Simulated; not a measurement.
# HfZrBr2 (model structure): what the settings do to the optical spectrum

Settings are changed, step by step, from a base run on HfZrBr2 (model structure). The structure is a model built here, which may or may not match a known phase.

Calculated with an electronic-structure code; DFT, PBE, plane-wave PAW, default files, scalar-relativistic, independent-particle optical response without local fields.

**1. Set-up**

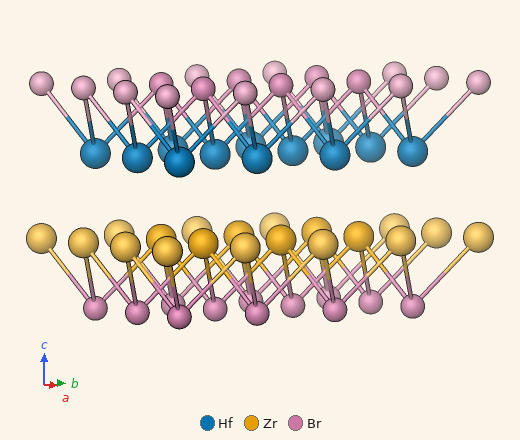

Start, viewed from the side, with the c axis up; hafnium blue, zirconium orange, bromine pink. 2×3×1 cells are drawn. Some periodic images of atoms are drawn too.

The cell holds 4 atoms: 1 Hf, 1 Zr and 2 Br. Cell: a = 3.454 Å, b = 3.454 Å, c = 36.483 Å, α = 90.0°, β = 90.0°, γ = 120.0°. The Zr of the upper face replaced by Hf in a single layer of ZrBr. Vacuum lies along c. The height across the vacuum is the one that the program set for its solve, not the one typed.

**2. Relaxation**

Spectra hang on bond lengths, so the cell is first brought to its minimum.

This step: DFT, PBE, plane-wave PAW, default files, scalar-relativistic, relaxation.

input.yaml

```yaml
crystal:
  lattice:
    - [3.45438715, 0.0, 0.0]
    - [-1.72719358, 2.99158703, 0.0]
    - [0.0, 0.0, 22.34130055]
  atoms:
    - { symbol: Hf, position: [0.0, 0.0, 0.55520949] }
    - { symbol: Zr, position: [0.33333333, 0.66666667, 0.44479051] }
    - { symbol: Br, position: [0.0, 0.0, 0.35808121] }
    - { symbol: Br, position: [0.33333333, 0.66666667, 0.64191879] }
  periodic: [true, true, false]
kpoints:
  mp_grid: { grid: [9, 9, 1] }
scf:
  occupations: { method: fermi_dirac, width: 0.05 }
hamiltonian:
  xc: pbe
  pseudopotentials: { kind: paw }
output:
  forces: true
  stress: true
relax:
  f_tol: 0.02
  max_steps: 50
  cell: {}
```

Started as:

```
> dft run input.yaml --threads 4 --pin off --max-ram 8192MiB --backend cpu --events-out ev --progress --plain --runs-dir out
```

Numbers of over 12 decimals in the logs are rounded to 6 here.

Output:

```text
[...]
cell:  # Å, volume = 372.1801 Å³
    - [3.432166, 2.8681818261122077e-9, 0]
    - [-1.716083, 2.972343, 0]
    - [0, 0, 36.482601]
  atoms:
    - { symbol: Hf, position: [-1.8780531124734765e-17, -1.3840705849060272e-19, 0.339387] }
    - { symbol: Zr, position: [0.333333, 0.666667, 0.272731] }
    - { symbol: Br, position: [-1.842286249245427e-17, 0, 0.219462] }
    - { symbol: Br, position: [0.333333, 0.666667, 0.393185] }
[key lines of the parts left out:]
SCF converged after 7 iterations
Free energy (F): -25475.171618 eV
Fermi energy:    -3.998456 eV
P = ½ c Tr σ = -0.0088 N/m
```

It took 7.7 s on 4 threads of AMD EPYC 9R45, shared host; peak memory 0.8 GiB; 28 s of CPU time.

With the open boundary the program solves in a cell lengthened to 36.5 Å along the normal; volumes below are of that cell.

Step by step:

| step | energy less that of the first step (eV) | largest force component (eV/Å) | volume (Å³) |
| --- | --- | --- | --- |
| 1 | 0.0000 | 0.3756 | 377.01 |
| 2 | 0.2860 | 2.4248 | 369.38 |
| 3 | -0.0077 | 0.1566 | 369.98 |
| 4 | -0.0108 | 0.0508 | 372.18 |
| 5 | -0.0110 | 0.0045 | 372.18 |
| 6* | -0.0108 | 0.0045 | 372.18 |

Relaxation steps marked * repeat the geometry before them on a plane-wave basis chosen anew for their cell, so energy and pressure can jump there. Relaxation step 2 was tried and not accepted.

The run keeps the 6 symmetry operations that it works with, so distortions that break them were not tested.

| cell as run | before | after | change |
| --- | --- | --- | --- |
| a (Å) | 3.454 | 3.432 | -0.6 % |
| b (Å) | 3.454 | 3.432 | -0.6 % |

The atoms that moved most (Å, along periodic axes as changes of fractional coordinates times the final cell, across vacuum about the mean position):

| atom | dx | dy | dz | length |
| --- | --- | --- | --- | --- |
| Hf1 | 0.000 | 0.000 | -0.022 | 0.022 |
| Zr2 | 0.000 | 0.000 | 0.013 | 0.013 |
| Br3 | 0.000 | 0.000 | 0.007 | 0.007 |

The relaxation ends with a largest force component of 0.0045 eV/Å.

**3. Spectrum**

With the density converged, the vertical transitions are summed over the zone.

This step: DFT, PBE, plane-wave PAW, default files, scalar-relativistic, independent-particle optical response without local fields.

input.yaml

```yaml
crystal:
  lattice:
    - [3.4321663695, 2.9e-09, 0.0]
    - [-1.7160831872, 2.9723432645, 0.0]
    - [0.0, 0.0, 36.4826013643]
  atoms:
    - { symbol: Hf, position: [0.0, 0.0, 0.3393871235] }
    - { symbol: Zr, position: [0.3333333333, 0.6666666667, 0.2727308809] }
    - { symbol: Br, position: [0.0, 0.0, 0.2194617628] }
    - { symbol: Br, position: [0.3333333333, 0.6666666667, 0.3931848995] }
  periodic: [true, true, false]
kpoints:
  mp_grid: { grid: [12, 12, 1] }
scf:
  occupations: { method: fermi_dirac, width: 0.05 }
hamiltonian:
  xc: pbe
  pseudopotentials: { kind: paw }
output:
  optics:
    e_range: [0, 15]
    de: 0.05
    sigma: 0.15
    drude_damping: 0.05
    nscf_kmesh: { grid: [21, 21, 1] }
    bands: { spectra_wanted_up_to: 15 }
```

Output:

```text
[...]
Crystal: 4 atoms, lattice volume = 372.180 Å³
Basis set: ecut = 420 eV, 7237 PW (Γ)
Bands: 32, of which v1, the nominal top of the filled ones, is band 26 counted from 1 (25 counted from 0)
[...]
k-points: 19 of 144 (time reversal used)
[...]
SCF 1 converged in 14 iterations: F = -25475.171058 eV  dr2 = 1.73e-12
[...]
SCF converged after 14 iterations
Free energy (F): -25475.171058 eV
[...]
Fermi energy:    -3.976405 eV
[...]
(head of the table of spectra)
# intraband_term = drude
# n_periodic_directions = 2
# eps1_interband_at_0(xx yy zz xy xz yz) = 11.797394 11.797394 4.084700 0.000000 -0.000000 -0.000000
# eps1_interband_at_0_completed(xx yy zz) = 11.807070 11.807070 4.093772
# k_sum = mesh_cells
# eps2_relative_error = 0.0024
# drude_weight_relative_error = 0.0079
# eps1_interband_at_0_relative_error = 0.0220
# f_sum_interband_n_eff(xx yy zz) = 34.429597 34.429597 34.983080
# f_sum_interband_n_eff_momentum_only(xx yy zz) = 31.744967 31.744967 32.212459
# fermi_ev = -3.980751
# fermi_mp_grid = 21 21 1
# fermi_mp_shift = 0 0 0
# occupation_method = fermi_dirac
# smearing_width_ev = 5e-2
# drude_damping_ev = 5e-2
# drude_plasma_energy_squared_ev2(xx yy zz xy xz yz) = 1.618012 1.618012 0.000000 0.000000 0.000000 0.000000
# drude_plasma_energy_ev(xx yy zz) = 1.272011 1.272011 0.000000
# f_sum_intraband_n_eff(xx yy zz) = 0.436737 0.436737 0.000000
# f_sum_n_eff(xx yy zz) = 34.866334 34.866334 34.983080 of n_electrons = 52.000000
```

Wall time 70 s (4 threads); peak memory 2.3 GiB.

Read-outs, printed or worked out from the files:

| Item | Value |
| --- | --- |
| strongest absorbance peak | 4.330 eV |
| peak absorbance | 19.01 % |
| bands summed | 118 |
| spectra valid up to | 24.26 eV |
| program's estimate of the k-sum error in Im epsilon | 0.24 % |
| electrons in the f-sum | 34.87 |

The absorbance of the free sheet, E ∥ x or y has structure finer than the step of the table below, so its rows give means over 0.5 eV, whole bins alone (the curve runs from 0.3 to 15 eV). Peaks (eV: height): 1.85: 16.0, 4.35: 18.9, 6.15: 15.1, 7.20: 17.0, 8.50: 17.7, 10.65: 17.5, 12.00: 15.4.

Absorbance of the free sheet, E ∥ x or y against photon energy; means over each step:

| photon energy (eV) | absorbance of the free sheet, E ∥ x or y (%) |
| --- | --- |
| 1.0 | 8.21 |
| 1.5 | 10.1 |
| 2.0 | 12.6 |
| 2.5 | 6.75 |
| 3.0 | 5.58 |
| 3.5 | 7.06 |
| 4.0 | 12.4 |
| 4.5 | 14.9 |
| 5.0 | 9.53 |
| 5.5 | 10.6 |
| 6.0 | 14.1 |
| 6.5 | 13.9 |
| 7.0 | 15.0 |
| 7.5 | 15.7 |
| 8.0 | 14.4 |
| 8.5 | 16.6 |
| 9.0 | 13.6 |
| 9.5 | 12.0 |
| 10.0 | 15.7 |
| 10.5 | 16.4 |
| 11.0 | 14.9 |
| 11.5 | 12.8 |
| 12.0 | 14.9 |
| 12.5 | 14.2 |
| 13.0 | 12.6 |
| 13.5 | 11.9 |
| 14.0 | 11.0 |
| 14.5 | 9.46 |

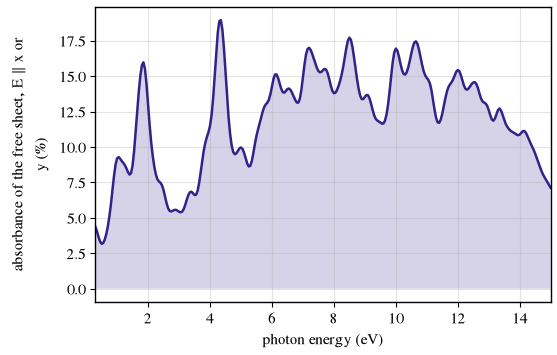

Absorbance of the free sheet, E ∥ x or y against photon energy.

**4. Settings drawn wide**

A setting or two is moved away from the usual value to see whether the spectrum cares.

This step: DFT, RPBE, plane-wave PAW, default files, scalar-relativistic, independent-particle optical response without local fields.

Changes to input.yaml since step 3:

```diff
@@ -15,4 +15,5 @@
   occupations: { method: fermi_dirac, width: 0.05 }
+  initial_density: { chi_scale: 0.3 }
 hamiltonian:
-  xc: pbe
+  xc: rpbe
   pseudopotentials: { kind: paw }
@@ -26 +27,3 @@
     bands: { spectra_wanted_up_to: 15 }
+basis:
+  ecutwfc: "800 eV"
```

Output:

```text
[...]
Crystal: 4 atoms, lattice volume = 372.180 Å³
Basis set: ecut = 800 eV, 18979 PW (Γ)
Bands: 32, of which v1, the nominal top of the filled ones, is band 26 counted from 1 (25 counted from 0)
[...]
k-points: 19 of 144 (time reversal used)
[...]
SCF 1 converged in 25 iterations: F = -25506.872086 eV  dr2 = 1.14e-12
[...]
SCF converged after 25 iterations
Free energy (F): -25506.872086 eV
[...]
Fermi energy:    -3.860197 eV
[...]
(head of the table of spectra)
# intraband_term = drude
# n_periodic_directions = 2
[...]
# eps1_interband_at_0_completed(xx yy zz) = 11.563457 11.563457 4.075591
# k_sum = mesh_cells
# eps2_relative_error = 0.0023
# drude_weight_relative_error = 0.0081
# eps1_interband_at_0_relative_error = 0.0220
# f_sum_interband_n_eff(xx yy zz) = 34.475307 34.475307 35.021436
# f_sum_interband_n_eff_momentum_only(xx yy zz) = 31.773451 31.773451 32.230752
# fermi_ev = -3.864521
# fermi_mp_grid = 21 21 1
# fermi_mp_shift = 0 0 0
# occupation_method = fermi_dirac
# smearing_width_ev = 5e-2
# drude_damping_ev = 5e-2
[...]
# drude_plasma_energy_ev(xx yy zz) = 1.269769 1.269769 0.000000
# f_sum_intraband_n_eff(xx yy zz) = 0.435199 0.435199 0.000000
# f_sum_n_eff(xx yy zz) = 34.910507 34.910507 35.021436 of n_electrons = 52.000000
```

Elapsed: 3.1 min, on 4 threads; peak memory 5.1 GiB.

Numbers from this step:

- strongest absorbance peak: 4.357 eV
- peak absorbance: 18.93 %
- bands summed: 119
- spectra valid up to: 24.25 eV
- program's estimate of the k-sum error in Im epsilon: 0.23 %
- electrons in the f-sum: 34.91

The absorbance of the free sheet has structure finer than the step of the table below, so its rows give means over 0.5 eV, whole bins alone (the curve runs from 0.3 to 15 eV). Peaks (eV: height): base run 1.85: 16.0, 4.35: 18.9, 6.15: 15.1, 7.20: 17.0, 8.50: 17.7, 10.65: 17.5, 12.00: 15.4; settings drawn wide 1.85: 16.0, 4.35: 18.9, 7.20: 16.5, 8.50: 17.7, 10.65: 17.9, 12.05: 15.5.

The runs together. Table of absorbance of the free sheet by photon energy; means over each step:

| photon energy (eV) | base run (%) | settings drawn wide (%) |
| --- | --- | --- |
| 1.0 | 8.21 | 8.10 |
| 1.5 | 10.1 | 9.81 |
| 2.0 | 12.6 | 12.8 |
| 2.5 | 6.75 | 6.80 |
| 3.0 | 5.58 | 5.48 |
| 3.5 | 7.06 | 6.86 |
| 4.0 | 12.4 | 11.7 |
| 4.5 | 14.9 | 15.2 |
| 5.0 | 9.53 | 9.43 |
| 5.5 | 10.6 | 10.2 |
| 6.0 | 14.1 | 13.6 |
| 6.5 | 13.9 | 13.6 |
| 7.0 | 15.0 | 14.5 |
| 7.5 | 15.7 | 15.8 |
| 8.0 | 14.4 | 14.3 |
| 8.5 | 16.6 | 16.5 |
| 9.0 | 13.6 | 14.0 |
| 9.5 | 12.0 | 11.7 |
| 10.0 | 15.7 | 15.3 |
| 10.5 | 16.4 | 16.9 |
| 11.0 | 14.9 | 14.6 |
| 11.5 | 12.8 | 12.8 |
| 12.0 | 14.9 | 15.0 |
| 12.5 | 14.2 | 14.8 |
| 13.0 | 12.6 | 12.8 |
| 13.5 | 11.9 | 12.2 |
| 14.0 | 11.0 | 11.2 |
| 14.5 | 9.46 | 9.64 |

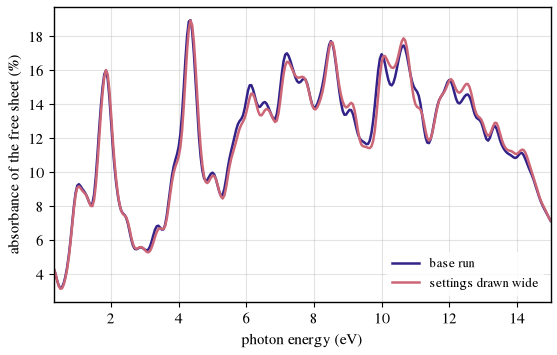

Absorbance of the free sheet, plotted against photon energy.

The strongest peak goes from 4.33 to 4.36 eV, at 2.6 times the base run's time.

**5. A changed input**

In this try the input is made faulty on purpose, to show what that does.

This step: DFT, PBE, plane-wave PAW, default files, scalar-relativistic, independent-particle optical response without local fields.

Changes to input.yaml since step 4:

```diff
@@ -15,5 +15,5 @@
   occupations: { method: fermi_dirac, width: 0.05 }
-  initial_density: { chi_scale: 0.3 }
+  max_iter: 3
 hamiltonian:
-  xc: rpbe
+  xc: pbe
   pseudopotentials: { kind: paw }
@@ -27,3 +27 @@
     bands: { spectra_wanted_up_to: 15 }
-basis:
-  ecutwfc: "800 eV"
```

Output:

```text
Engine: dft, x86_64-unknown-linux-gnu
Pseudopotentials: kind: paw
Pseudopotential: Hf, paw, valence charge 26, recommended cutoff 420 eV (normal), Hf.paw
Pseudopotential: Zr, paw, valence charge 12, recommended cutoff 420 eV (normal), Zr.paw
Pseudopotential: Br, paw, valence charge 7, recommended cutoff 420 eV (normal), Br.paw
Functional definition: PBE
  parameter kappa = 0.804
  parameter beta = 0.066725
  exchange = pbe_x(kappa = kappa, mu = beta*pi^2/3)
  correlation = pbe_c(beta = beta)
Crystal: 4 atoms, lattice volume = 372.180 Å³
Basis set: ecut = 420 eV, 7237 PW (Γ)
Bands: 32, of which v1, the nominal top of the filled ones, is band 26 counted from 1 (25 counted from 0)
Symmetry: 6 space group operations
Space group: P3m1 (ITA 156), of the structure as read, at distance tolerance 7.2e-5 Å
k-points: 19 of 144 (time reversal used)
Non-local potential: Hf, projectors of the file, l = 0: 3, l = 1: 2, l = 2: 2, l = 3: 3
Non-local potential: Zr, projectors of the file, l = 0: 3, l = 1: 2, l = 2: 2, l = 3: 2
Non-local potential: Br, projectors of the file, l = 0: 2, l = 1: 2, l = 2: 2
PAW form: soft (Blöchl's): semilocal exchange-correlation on the pseudo side does not see the compensation charge
PAW one-centre angular grid: Hf, 590 points (default); XC on 64 Gauss nodes
PAW one-centre angular grid: Zr, 590 points (default); XC on 64 Gauss nodes
PAW one-centre angular grid: Br, 110 points (default); XC on 64 Gauss nodes
Initial density: superposition of atomic densities (neutral atoms: chi_scale 0, normalization atom), corrected by the library's trained network
Initial wavefunctions: pseudopotential atomic-orbital guess
Functional: x = pbe(κ = 0.804, μ = 0.219515), c = pbe(β = 0.066725)
SCF iter   1: F=—  HF=-25475.181290 eV  |F-HF|=—  |Δ(HF+E_count)|=         —  Δρ=2.36e-3  dr2=1.50e-1  ethr=1.77e-3  ⟨swp⟩=10.7  Hψ=9690  notcnv=0
preconditioner: auto → LDOS  [metal: Δε(μ)=0.002 eV  Ē_g=10.710 eV  σ=0.050 eV  W_gap=0.01  n_scr=22 (ndim 8)  ℏωp=11.5 eV  f_vac=0.727  D(μ)=2.85/eV (n_scr^D=12)  β→1.0]
SCF iter   2: F=—  HF=-25475.187238 eV  |F-HF|=—  |Δ(HF+E_count)|=   5.95e-3  Δρ=2.05e-3  dr2=8.76e-2  ethr=2.88e-4  ⟨swp⟩=9.7  Hψ=5234  notcnv=0
SCF iter   3: F=—  HF=-25475.170967 eV  |F-HF|=—  |Δ(HF+E_count)|=   1.63e-2  Δρ=4.31e-4  dr2=3.25e-3  ethr=1.68e-4  ⟨swp⟩=9.4  Hψ=5022  notcnv=0
Error: did not converge after 3 iterations: dr2 = 3.25e-3 (threshold 1.00e-11), under the density mixer `msr1`, which `scf.mixing.algorithm: auto` chose by the deck's other keys (type `scf.mixing.algorithm: msr1` to keep it); raise `scf.max_iter`, which need not help a stalled SCF, or adjust the mixing (`scf.mixing`) or, under a smearing, its width (`scf.occupations.width`, in either direction: another width is another result); this SCF holds its density and magnetisation to the symmetry operations that it keeps, and cannot end on a state that breaks one of them: if the state sought breaks one, re-run with `crystal.symmetry.detect: [rest of the remark cut]
```

It took 1.9 s on 4 threads; peak memory 0.74 GiB.

In the SCF lines HF is the Harris–Foulkes energy and dr2 the Hartree energy of the density residual, in eV; the loop may stop once dr2 is under the threshold and the program's other checks hold. Hψ counts applications of the Hamiltonian.

The run stopped without converging, so none of its numbers is a property of the system.

The program's message: “Error: did not converge after 3 iterations: dr2 = 3.25e-3 (threshold 1.00e-11), under the density mixer `msr1`, which `scf.mixing.algorithm: auto` chose by the deck's other keys (type `scf.mixing.algo …”

The fault put into the input: too few SCF iterations.

The cure is to go back to the base run's input.

**6. Functional r2SCAN**

r2SCAN is a meta-GGA; through the kinetic-energy density it tends to open gaps somewhat over a GGA.

This step: DFT, r2SCAN, plane-wave PAW, default files, scalar-relativistic, independent-particle optical response without local fields.

Changes to input.yaml since step 5:

```diff
@@ -15,5 +15,4 @@
   occupations: { method: fermi_dirac, width: 0.05 }
-  max_iter: 3
 hamiltonian:
-  xc: pbe
+  xc: r2scan
   pseudopotentials: { kind: paw }
```

Output:

```text
[...]
Crystal: 4 atoms, lattice volume = 372.180 Å³
Basis set: ecut = 500 eV, 9505 PW (Γ), exchange–correlation on 108×108×1080 points (64 copies of the dense FFT grid, shifted against one another)
Bands: 32, of which v1, the nominal top of the filled ones, is band 26 counted from 1 (25 counted from 0)
[...]
k-points: 19 of 144 (time reversal used)
[...]
SCF 1 converged in 15 iterations: F = -25517.907060 eV  dr2 = 2.33e-12
[...]
SCF converged after 15 iterations
Free energy (F): -25517.907060 eV
[...]
Fermi energy:    -4.033003 eV
[...]
(head of the table of spectra)
# intraband_term = drude
# n_periodic_directions = 2
[...]
# eps1_interband_at_0_completed(xx yy zz) = 10.195954 10.195954 3.842259
# k_sum = mesh_cells
# eps2_relative_error = 0.0024
# drude_weight_relative_error = 0.0088
# eps1_interband_at_0_relative_error = 0.0221
# f_sum_interband_n_eff(xx yy zz) = 35.949364 35.949364 36.534828
# f_sum_interband_n_eff_momentum_only(xx yy zz) = 30.383745 30.383745 30.821343
# fermi_ev = -4.037494
# fermi_mp_grid = 21 21 1
# fermi_mp_shift = 0 0 0
# occupation_method = fermi_dirac
# smearing_width_ev = 5e-2
# drude_damping_ev = 5e-2
[...]
# drude_plasma_energy_ev(xx yy zz) = 1.291856 1.291856 0.000000
# f_sum_intraband_n_eff(xx yy zz) = 0.450471 0.450471 0.000000
# f_sum_n_eff(xx yy zz) = 36.399835 36.399835 36.534828 of n_electrons = 52.000000
```

Elapsed: 2.1 min, on 4 threads; peak memory 3.3 GiB.

This step gave:

| Quantity | Value |
| --- | --- |
| strongest absorbance peak | 4.742 eV |
| peak absorbance | 19.45 % |
| bands summed | 118 |
| spectra valid up to | 24.78 eV |
| program's estimate of the k-sum error in Im epsilon | 0.24 % |
| electrons in the f-sum | 36.40 |

The absorbance of the free sheet has structure finer than the step of the table below, so its rows give means over 1 eV, whole bins alone (the curve runs from 0.3 to 15 eV). Peaks (eV: height): base run 1.9: 16.0, 4.3: 18.9, 6.2: 15.1, 7.2: 17.0, 8.5: 17.7, 10.7: 17.5, 12.0: 15.4; functional r2SCAN 2.0: 16.4, 4.8: 19.4, 6.7: 14.6, 7.8: 16.0, 9.1: 17.8, 11.3: 17.7, 13.2: 15.7.

The runs together. The absorbance of the free sheet by photon energy; means over each step:

| photon energy (eV) | base run (%) | functional r2SCAN (%) |
| --- | --- | --- |
| 1 | 7.14 | 6.31 |
| 2 | 11.1 | 11.2 |
| 3 | 5.96 | 5.82 |
| 4 | 12.5 | 7.87 |
| 5 | 10.1 | 13.1 |
| 6 | 13.5 | 10.1 |
| 7 | 15.0 | 13.4 |
| 8 | 15.2 | 15.1 |
| 9 | 13.9 | 15.4 |
| 10 | 14.7 | 12.7 |
| 11 | 14.7 | 16.4 |
| 12 | 14.4 | 14.9 |
| 13 | 13.0 | 15.3 |
| 14 | 10.9 | 12.8 |

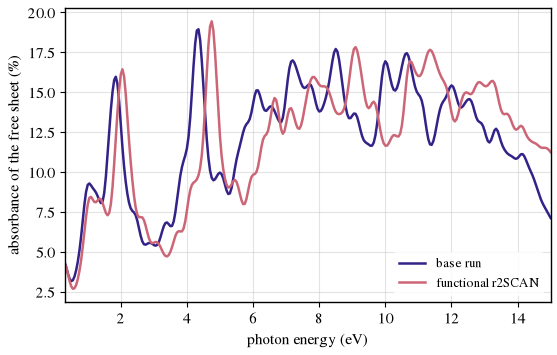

Absorbance of the free sheet against photon energy.

The strongest peak goes from 4.33 to 4.74 eV, at 1.8 times the base run's time.

(Part 1 of 2 ends here.)

[Logs are printed without paths, hosts, clocks, repeated set-up lines and the standing remarks that a program may print on its own settings, such as how far it seeks lower states.]

[Hosts, paths, dates, database ids (printed as entryN), source tags and the programs' standing remarks are cut or masked in the printed files.]
